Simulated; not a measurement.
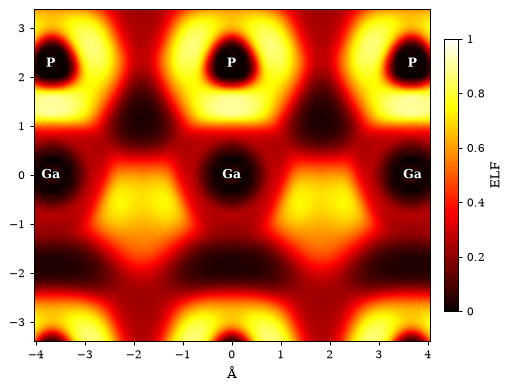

The picture shows: GaP. ELF on the (010) plane of the conventional cell.

Space group P6₃mc; a structure from a database of computed crystals, not necessarily the ambient phase; changed on purpose from its base cell (shift of Ga1 along [0 0 1], its symmetry partners moved alike: +0.000 A in the relaxed cell; volume per atom at fixed shape 17.9370); computed pressure about 16 GPa in this cell; PAW files of the earlier set (soft_1).

Level of theory: DFT PBE, scalar-relativistic, plane waves, PAW.

```
CELL_PARAMETERS angstrom
3.69116 0.00000 0.00000
-1.84558 3.19663 0.00000
0.00000 0.00000 6.08071
ATOMIC_POSITIONS crystal
Ga 0.66667 0.33333 0.49995
Ga 0.33333 0.66667 0.99995
P 0.66667 0.33333 0.87405
P 0.33333 0.66667 0.37405
```

Describe what can be read from this map.

Atoms in the plane: Ga and P.
Ga–P (2.27 Å): the ELF peaks at about 0.90 between the atoms; localised, covalent bonding.

The PBE single point behind this (4 atoms in its input) needed 18 s of wall time on one thread of Arm Neoverse N1, with a peak memory of 0.35 GiB. The host was shared, so the time is rough. The program was a development build.
